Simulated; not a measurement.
## Bk⁺: atomic calculation

Bk⁺ (Z = 97, 96 electrons) in the configuration [Rn] 5f9 7s1 (5f5/2: 6, 5f7/2: 3). Computed at this level: Dirac Kohn-Sham, revPBE, spin-unpolarised, spherical densities, finite nucleus (the in-house radial solver).

## Input
```
Z 97
configuration [Rn] 5f9 7s1
relativity Dirac
functional pbe_r,pbe
spin unpolarised
j_filling energy
nucleus finite rms 5.8153 fm
c 137.035999084
```

Energies in input and log are in hartree, lengths in bohr (the nuclear radius in fm).

Hardware: 1 CPU thread, shared host.

## The program's output
```
1s1/2   1   2.0000       -4840.15438224
2s1/2   1   2.0000        -922.79146661
2p1/2   1   2.0000        -892.62819253
2p3/2   1   4.0000        -709.03292399
3s1/2   1   2.0000        -236.98640687
3p1/2   1   2.0000        -222.95759020
3p3/2   1   4.0000        -180.06938410
3d3/2   1   4.0000        -157.83089475
3d5/2   1   6.0000        -149.40253622
4s1/2   1   2.0000         -62.34171269
4p1/2   1   2.0000         -55.86040489
4p3/2   1   4.0000         -44.38302792
4d3/2   1   4.0000         -34.08270265
4d5/2   1   6.0000         -32.01213510
4f5/2   1   6.0000         -18.44597730
4f7/2   1   8.0000         -17.88266944
5s1/2   1   2.0000         -14.28139227
5p1/2   1   2.0000         -11.65583825
5p3/2   1   4.0000          -8.77403117
5d3/2   1   4.0000          -4.91853163
5d5/2   1   6.0000          -4.48982293
5f5/2   1   6.0000          -0.38565378
5f7/2   1   3.0000          -0.33244331
6s1/2   1   2.0000          -2.21524398
6p1/2   1   2.0000          -1.44862496
6p3/2   1   4.0000          -1.00536887
7s1/2   1   1.0000          -0.33388696
Etot -32199.544160006102
Ekin 40600.45744460469
Encl -84173.39214630827
Eh 11902.598916448469
Exc -529.2083747509957
err 7.971135368727755e-09
it 14
```

## Orbitals

| orbital | occupation | energy (eV) | ⟨r⟩ (bohr) | outer maximum (bohr) |
| --- | --- | --- | --- | --- |
| 1s | 2 | −131707.3 | 0.01260 | 0.00736 |
| 2s | 2 | −25110.4 | 0.05203 | 0.0447 |
| 2p1/2 | 2 | −24289.7 | 0.04177 | 0.0314 |
| 2p3/2 | 4 | −19293.8 | 0.05270 | 0.0410 |
| 3s | 2 | −6448.7 | 0.1358 | 0.127 |
| 3p1/2 | 2 | −6067.0 | 0.1271 | 0.117 |
| 3p3/2 | 4 | −4899.9 | 0.1467 | 0.136 |
| 3d3/2 | 4 | −4294.8 | 0.1260 | 0.104 |
| 3d5/2 | 6 | −4065.5 | 0.1317 | 0.109 |
| 4s | 2 | −1696.4 | 0.2937 | 0.281 |
| 4p1/2 | 2 | −1520.0 | 0.2909 | 0.276 |
| 4p3/2 | 4 | −1207.7 | 0.3287 | 0.312 |
| 4d3/2 | 4 | −927.438 | 0.3234 | 0.299 |
| 4d5/2 | 6 | −871.095 | 0.3344 | 0.309 |
| 4f5/2 | 6 | −501.941 | 0.3190 | 0.260 |
| 4f7/2 | 8 | −486.612 | 0.3243 | 0.264 |
| 5s | 2 | −388.616 | 0.6022 | 0.576 |
| 5p1/2 | 2 | −317.172 | 0.6222 | 0.589 |
| 5p3/2 | 4 | −238.754 | 0.7024 | 0.662 |
| 5d3/2 | 4 | −133.840 | 0.7746 | 0.705 |
| 5d5/2 | 6 | −122.174 | 0.8026 | 0.729 |
| 6s | 2 | −60.280 | 1.335 | 1.22 |
| 6p1/2 | 2 | −39.419 | 1.492 | 1.32 |
| 6p3/2 | 4 | −27.357 | 1.762 | 1.54 |
| 5f5/2 | 6 | −10.494 | 1.221 | 0.890 |
| 7s | 1 | −9.086 | 3.655 | 3.17 |
| 5f7/2 | 3 | −9.046 | 1.272 | 0.909 |

## Slater integrals of the outer shells (hartree)

| integral | value |
| --- | --- |
| F0(5f7/2,5f7/2) | 0.7261 |
| F2(5f7/2,5f7/2) | 0.3511 |
| F4(5f7/2,5f7/2) | 0.2265 |
| F6(5f7/2,5f7/2) | 0.1653 |
| F0(5f7/2,7s1/2) | 0.3112 |
| G3(5f7/2,7s1/2) | 0.0204 |
| F0(5f7/2,5f5/2) | 0.7396 |
| F2(5f7/2,5f5/2) | 0.3585 |

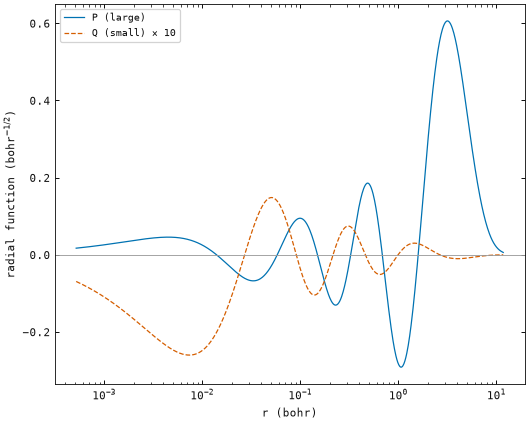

**Figure 1.** The large and small radial components of the 7s1/2 spinor. The spinor has κ = −1: the large component has l = 0 and 6 radial nodes (r = 0.0140, 0.0582, 0.150, 0.326, 0.686 and 1.59 bohr), the small one has l = 1. The small component carries 0.0044 % of the norm; ⟨r⟩ = 3.66 bohr and the eigenvalue is −9.09 eV.

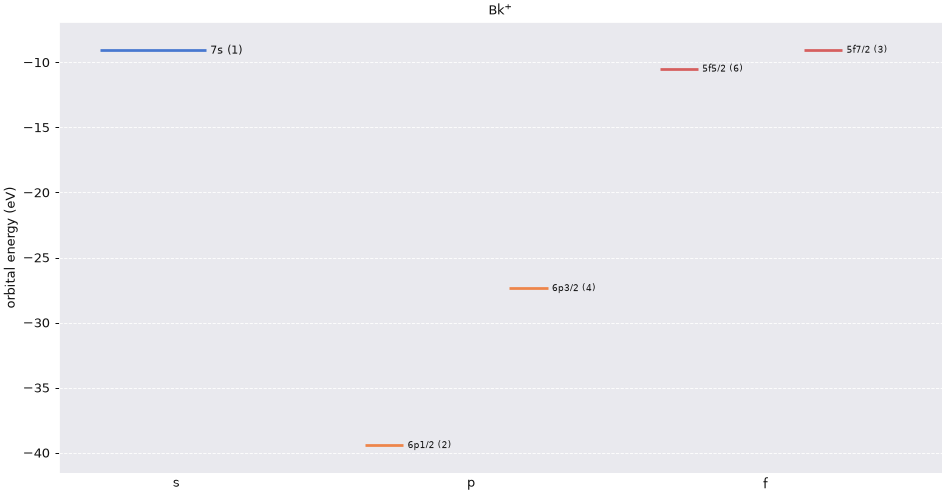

**Figure 2.** The outer levels are drawn by angular momentum (occupations in brackets, the lower j at the left of each column). The highest occupied level is 5f7/2 at −9.05 eV. From the top down the occupied levels run 5f7/2 (−9.05 eV), 7s (−9.09 eV), 5f5/2 (−10.5 eV), 6p3/2 (−27.4 eV), 6p1/2 (−39.4 eV). Spin-orbit splittings: 5f 1.45 eV, 6p 12.1 eV.

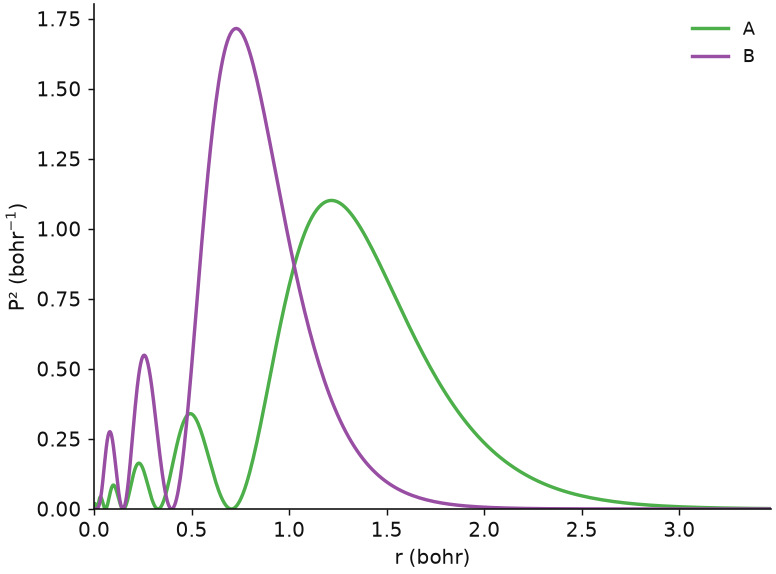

**Figure 3.** The radial probability densities P² (large components) of 5d5/2 and 6s. A is 6s; B is 5d5/2. 5d5/2: outer maximum at 0.729 bohr, ⟨r⟩ = 0.803 bohr, 2 nodes, eigenvalue −122.2 eV; 6s: outer maximum at 1.22 bohr, ⟨r⟩ = 1.33 bohr, 5 nodes, eigenvalue −60.3 eV. The innermost lobes are too small to be seen at this scale.

## Results in brief

- outcome: converged
- total energy: −32199.5442 hartree
- kinetic energy: 40600.4574 hartree
- electron–nucleus energy: −84173.3921 hartree
- Hartree energy: 11902.5989 hartree
- exchange–correlation energy: −529.208375 hartree
- radius at density 0.001 e/bohr³: 4.46 bohr
- SCF iterations: 14

The run behind this needed 0.33 s (wall time) on one thread (processor not recorded).
